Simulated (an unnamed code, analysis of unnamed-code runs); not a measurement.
# Charge state 0 of Na_i (8-fold void) in NaF (Fm-3m), part 2 of 2

Wanted: the geometry of Na_i (8-fold void) at charge 0 in NaF (Fm-3m), and the states that it brings. We take a cell of 54 host atoms with 1 Na put in.

unnamed code; plane-wave PAW DFT, PBEsol; relaxation and single points of a defect supercell.

So far: The structure; Geometry, PBEsol.

## (3) Levels and charges at this geometry

Level of this step: plane-wave PAW DFT, PBEsol; single point of a neutral defect supercell on the structure relaxed with PBEsol; PAW set soft_1 (unnamed code).

This run also reports how far each state near the gap is spread, and the spin density at the nuclei.

Input file q0_M1.point/input.yaml:

```yaml
crystal:
  checkpoint: "../q0_M1.relax_smeared.run"
  host: checkpoint
basis:
  ecutwfc: 420
  xc_grid: 2
hamiltonian:
  xc: pbesol
  pseudopotentials: { kind: paw, paw: { folder: soft_1 }, xc_functional: pbe }
kpoints:
  mp_grid: { grid: [1, 1, 1] }
magnetization:
  spin_polarized: true
  initial_magnetization: 1
  spin_locking: { lock_magnetization: hard }
scf:
  occupations: { method: fermi_dirac, width: 0.01 }
  max_iter: 100
output:
  forces: true
  eigenvalues: true
  charged_corrections:
    epsilon: 1.89
    static_epsilon: 5.29
    defect_position: [0.25, 0.25, 0.916667]
  eigenstates: { localisation: true }
  populations: true
  efg: {}
  band_densities: [{ bands: [v1, v1] }, { bands: [c1, c1] }]
  write_density: true
  write_potential: true
  volumetric_format: npy
checkpoint:
  read: "../q0_M1.relax_smeared.run"
  write: "../q0_M1.point.run"
  compress: false
  write_wavefunctions: false
  write_every: 100000
```

The run is started by

```bash
dft run input.yaml --threads 4 --pin off --max-ram 11304MiB --backend cpu --events-out ev --progress --plain --runs-dir out
```

Numbers of over 12 decimals in the logs are rounded to 6 here.

What it wrote:

```text
[...]
crystal.checkpoint: the structure is that of <dir>, a `relax` run, at its step 5: its result, under pbesol at a charge of 0 e; 55 atoms read, 0 with a starting moment; crystal.structure_sha256 for this input is
[...]
Crystal: 55 atoms, lattice volume = 669.009 Å³
Basis set: ecut = 420 eV, 13107 PW (Γ), exchange–correlation on 144×144×144 points (8 copies of the dense FFT grid, shifted against one another)
Bands: 276, of which v1, the nominal top of the filled ones, is band 221 counted from 1 (220 counted from 0)
Symmetry: 1 space group operations
[...]
k-points: 1
[...]
Starting moments: Σ|m| = 1 μB on 55 of 55 sites; this step starts from the density that it was given
[...]
SCF iter   1: F=—  HF=-63003.542592 eV  |F-HF|=—  |Δ(HF+E_count)|=         —  Δρ=6.20e-7 (↑6.15e-7 ↓6.20e-7)  dr2=6.52e-9  dr2_m=1.35e-10  M=1.000 μB ∫|m|=1.047 μB  β_m=0.30  ethr=4.68e-12  ⟨swp⟩=5.0  Hψ=1352  notcnv=0
[...]
SCF iter   2: F=-63003.542592 eV  HF=-63003.542592 eV  |F-HF|=1.70e-9  |Δ(HF+E_count)|=  9.97e-10  Δρ=4.15e-7 (↑4.04e-7 ↓4.15e-7)  dr2=3.28e-9  dr2_m=7.56e-11  M=1.000 μB ∫|m|=1.047 μB  ethr=1.48e-12  ⟨swp⟩=6.0  Hψ=2268  notcnv=0
SCF 1 converged in 2 iterations: F = -63003.542592 eV  dr2 = 3.28e-9
[...]
SCF converged after 2 iterations
Magnetization: 1.0000 μB (221.0000 up, 220.0000 down)
Absolute magnetization: 1.0529 μB (∫|ρ↑−ρ↓|, with the PAW one-centre terms)
[...]
Per-site moments (μB) at R_I (Å): [(0.00503743, 0.941885), (0.000851687, 0.848818), (0.00503034, 0.941508), [... 52 left out ...]
Free energy (F): -63003.542592 eV
[...]
Internal energy: -63003.542592 eV  (E = F + TS)
E sigma→0 (E₀):  -63003.542592 eV
Fermi energy:    7.122593 (↑ 8.375938, ↓ 4.139058) eV
[...]
--- Forces (eV/Å), atoms counted from 1 ---
  atom   1  Na    -0.00111246    -0.00036569    -0.00134319
  atom   2  F     -0.00557728    -0.00104773     0.00262909
  atom   3  Na     0.00101315     0.00071794    -0.00070336
  [... 2 atoms left out ...]
  atom   6  F      0.00694418     0.00403035    -0.00000629
  atom   7  Na    -0.00030448    -0.00551424    -0.00756607
  [... 4 atoms left out ...]
  atom  12  F     -0.00595705     0.00007950    -0.00119621
  [... 6 atoms left out ...]
  atom  19  Na    -0.00329625     0.00360723    -0.00643017
  [... 4 atoms left out ...]
  atom  24  F      0.00291320    -0.00154694    -0.00315826
  atom  25  Na     0.00208684     0.00507766     0.00228677
  [... 3 atoms left out ...]
  atom  29  Na    -0.00292442    -0.00588698     0.00436135
  [... 25 atoms left out ...]
  atom  55  Na     0.00542507     0.00291896     0.00951907
  max |Σ_I F_I| component: 2.17e-5 eV/Å
--- PAW observables at the nuclei: V_zz in 10²¹ V/m², potentials from the cell's mean, atoms counted from 1 ---
  [... 2 lines on atoms farther from the defect left out ...]
  atom   2  F  V_zz =    -0.359840   η = 0.0421   by run symmetry: allowed
            electrostatic potential = -734.751760 V   contact ρ = 3116.091253 e/Å³   contact ρ_s (e/Å³): all electrons +0.813017, valence +0.832094
  atom   3  Na V_zz =    -0.116102   η = 0.4683   by run symmetry: allowed
[...]
atom   6  F  V_zz =    -0.369186   η = 0.0328   by run symmetry: allowed
[...]
atom   7  Na V_zz =    +1.758193   η = 0.0092   by run symmetry: allowed
[...]
atom  12  F  V_zz =    -0.350324   η = 0.0476   by run symmetry: allowed
[...]
atom  19  Na V_zz =    +1.764100   η = 0.0059   by run symmetry: allowed
[...]
atom  24  F  V_zz =    -0.352653   η = 0.0377   by run symmetry: allowed
[...]
atom  25  Na V_zz =    +1.721821   η = 0.0047   by run symmetry: allowed
[...]
atom  29  Na V_zz =    +1.742261   η = 0.0042   by run symmetry: allowed
[...]
atom  55  Na V_zz =    -0.069930   η = 0.5298   by run symmetry: allowed
[...]
--- Band table (eV) ---
[...]
--- Löwdin populations: 55 sites ---
  site symbol       q [e]    m [muB]
     0     Na      8.2369     0.0271
     1      F      7.7435     0.0077
     2     Na      8.2369     0.0272
  [... 2 atoms left out ...]
     5      F      7.7436     0.0077
     6     Na      8.2435     0.0432
  [... 4 atoms left out ...]
    11      F      7.7435     0.0077
  [... 6 atoms left out ...]
    18     Na      8.2436     0.0433
  [... 4 atoms left out ...]
    23      F      7.7435     0.0077
    24     Na      8.2433     0.0428
  [... 3 atoms left out ...]
    28     Na      8.2434     0.0430
  [... 25 atoms left out ...]
    54     Na      8.2514     0.0567
  spilling = 0.002868 (of n_electrons = 441.000000)
--- Band densities, each state counted as filled ---
  window                                       electrons  max residual (eV)  cut levels
  bands: [v1, v1]                    1.000000 + 1.000000             1.1e-5           0
  bands: [c1, c1]                    1.000000 + 1.000000             9.1e-6           0
```

Run time: 12 s. Hardware: 4 threads of Arm Neoverse V1, shared host; peak memory 1.2 GiB.

From eigenstates.tsv, first k-point; energies on the run's zero. The participation number counts the atoms that a state is spread over, of 55; bands count from 0.

```
spin  band  energy (eV)  occupation  participation  largest share on  share
down   214        0.945        1.00           11.0                F4   0.15
down   215        0.945        1.00           10.4               F40   0.17
down   216        0.945        1.00           10.8               F54   0.17
down   217        1.084        1.00           16.6               F34   0.10
down   218        1.084        1.00           15.6               F50   0.12
down   219        1.084        1.00           15.4               F52   0.13
down   220        7.183        0.00           52.3              Na19   0.03
down   221        9.819        0.00           28.9              Na55   0.09
down   222        9.980        0.00           32.3              Na19   0.07
down   223        9.982        0.00           32.4               Na7   0.07
down   224        9.991        0.00           29.3              Na25   0.05
  up   215        0.940        1.00           10.5               F40   0.17
  up   216        0.940        1.00           10.8               F54   0.17
  up   217        1.080        1.00           16.6               F34   0.10
  up   218        1.080        1.00           15.7               F50   0.12
  up   219        1.080        1.00           15.4               F52   0.13
  up   220        7.062        1.00           51.8              Na19   0.03
  up   221        9.690        0.00           29.2              Na55   0.09
  up   222        9.847        0.00           31.7               F12   0.07
  up   223        9.849        0.00           31.8               F24   0.07
  up   224        9.859        0.00           28.9              Na25   0.05
  up   225       10.100        0.00           28.0               F26   0.11
```

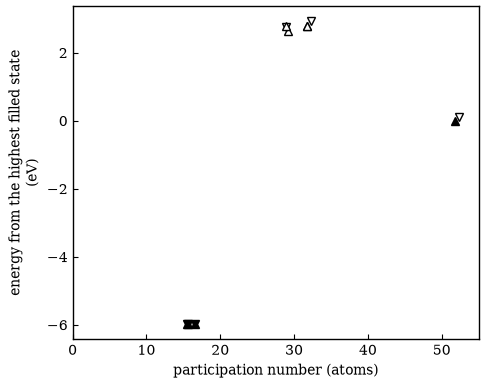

States next to the filling edge at the first k-point: energy against spread. Filled marks are occupied, open marks empty; triangles up and down are the spins.

Under PBEsol at the zone centre alone, the highest filled state is spin up, spread over 52 of 55 atoms, and the lowest empty one, 0.12 eV above it, is spin down, spread over 52 of 55 atoms.

Valence electrons by atom (Löwdin), nearest atoms first, with the excess over far atoms of the same element, which can also hold differences between inequivalent host sites (the log counts sites from 0):

```
atom  distance from the centre (Å)  electrons  excess
Na55                          0.01      8.251   0.017
  F2                          2.05      7.744  -0.001
 F24                          2.06      7.744  -0.001
 F12                          2.06      7.743  -0.001
  F6                          2.06      7.744   0.000
Na25                          2.40      8.243   0.009
Na19                          2.40      8.244   0.009
 Na7                          2.40      8.244   0.009
```

The atoms' spheres hold 0.17 of the 1 μB, none over 0.01 μB.

Contact couplings A = (2/3) μ0 ge μB gN μN ρs / (2S h), for each element's most abundant magnetic isotope:

| atom | isotope | distance from the centre (Å) | contact spin density (e/Å³) | A (MHz) |
| --- | --- | --- | --- | --- |
| F24 | 19F | 2.06 | 0.814 | 507.4 |
| F12 | 19F | 2.06 | 0.814 | 507.2 |
| F2 | 19F | 2.05 | 0.813 | 506.9 |
| F6 | 19F | 2.06 | 0.812 | 506.4 |
| F26 | 19F | 6.01 | 0.572 | 356.7 |
| F14 | 19F | 3.87 | 0.557 | 347.0 |
| F38 | 19F | 3.87 | 0.556 | 346.9 |
| F48 | 19F | 3.88 | 0.556 | 346.5 |
| F32 | 19F | 3.88 | 0.556 | 346.4 |
| F10 | 19F | 3.88 | 0.555 | 346.0 |

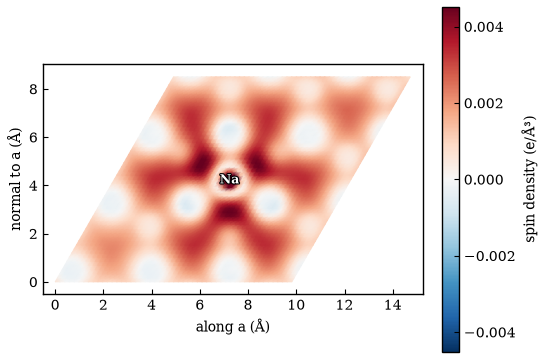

Spin density in the ac plane at fractional y = 0.250, through the centre, with atoms of Na within 0.45 Å of it.

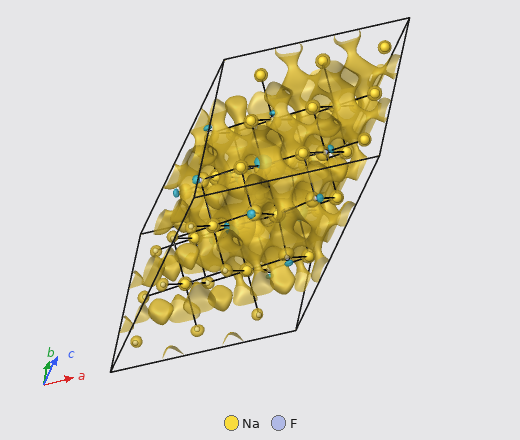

Surfaces of spin density = ±0.0019 e/Å³, which hold about 50 % of the integral of its size. The two colours are the two signs. Bonds to atoms that aren't drawn are left out.

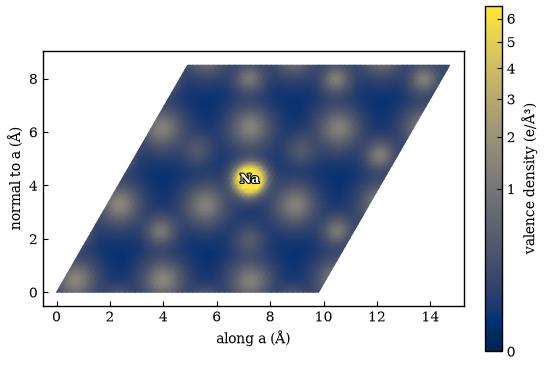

Valence density in the ac plane at fractional y = 0.250, through the centre, with atoms of Na within 0.45 Å of it. It is the smooth field of the valence electrons, not physical close to the nuclei. The colour scale is stretched toward low values.

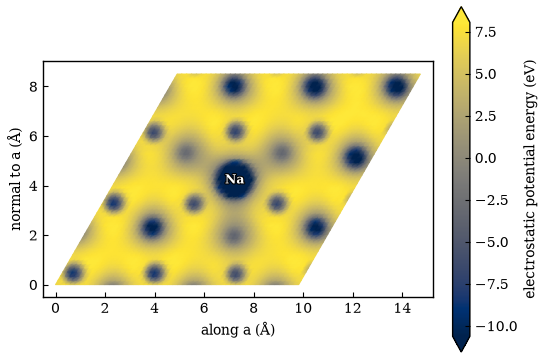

Electrostatic potential energy in the ac plane at fractional y = 0.250, through the centre, with atoms of Na within 0.45 Å of it. With pseudopotentials it is smooth inside the atoms' cores, unlike the true potential.

From the caveats of place-levels on the PBEsol run of this state at the zone centre alone, each cut to its opening words:

- charge 0 (1 μB): its only k-point is the zone centre, where a defect's energies can be off by tenths of an eV or more
- charge 0 (1 μB): its alignment with the host at atomic sites is doubtful: the mean over the far sites moves by -0.1376 eV from their farther parts to their nearer, more than [...]
- charge 0 (1 μB): its displacements don't fall off away from the defect: farther atoms stand 0.022 Å off the host's places
- charge 0 (1 μB): flagged: stability check not made

## (4) Results

```json
{
  "charge": "0",
  "total moment": "1.00 μB, locked in the input",
  "energy gained in the first finished relaxation of this state as set up": "2.64 eV, from the start as set up",
  "largest displacement from the places given at the start": "0.40 Å",
  "neighbours of Na55": "F 2.06, F 2.06, F 2.06, F 2.06, Na 2.40, Na 2.40, Na 2.40, Na 2.40 Å",
  "highest filled state at the first k-point": "spin up, spread over 52 of 55 atoms",
  "lowest empty state at the first k-point": "0.12 eV above it, spin down, spread over 52 of 55 atoms"
}
```

In words: At charge 0 the cell relaxes by 2.64 eV from its start (a figure that depends in part on that start) in its first finished relaxation; after the last one (PBEsol) atoms stand up to 0.40 Å from the places given at the start; at the first k-point the highest filled state is spread over 52 of 55 atoms and the lowest empty one lies 0.12 eV above it. place-levels (PBEsol) holds charge 0 at 1 μB, and puts (0/−1) at 6.24 eV above the valence top, with a gap of 6.20 eV. The energy fell by 2.645 eV from the randomly displaced start; against the sites as typed, Na19 ends farthest off, by 0.40 Å, once the mean shift is taken out. Under PBEsol the spin or a carrier reads as spread out; as far as it is, those hyperfine couplings shrink as the cell grows and aren't those of a centre alone. Keep in mind: sampling at the zone centre alone can move energies of charged and open-shell states by tenths of an eV or more in cells of this size; PBEsol makes the gap too small and tends to spread out bound carriers.

[Logs are printed without paths, hosts, clocks, repeated set-up lines and the standing remarks that a program may print on its own settings, such as how far it seeks lower states.]

[Hosts, paths, dates, database ids (printed as entryN), source tags and the programs' standing remarks are cut or masked in the printed files.]

[A defect's name tells the site on which it was built; relaxed atoms can leave that site.]

[For some hosts the program warned that the k-mesh of the response run may be too coarse for force constants and the static dielectric constant; such warnings are not shown here.]
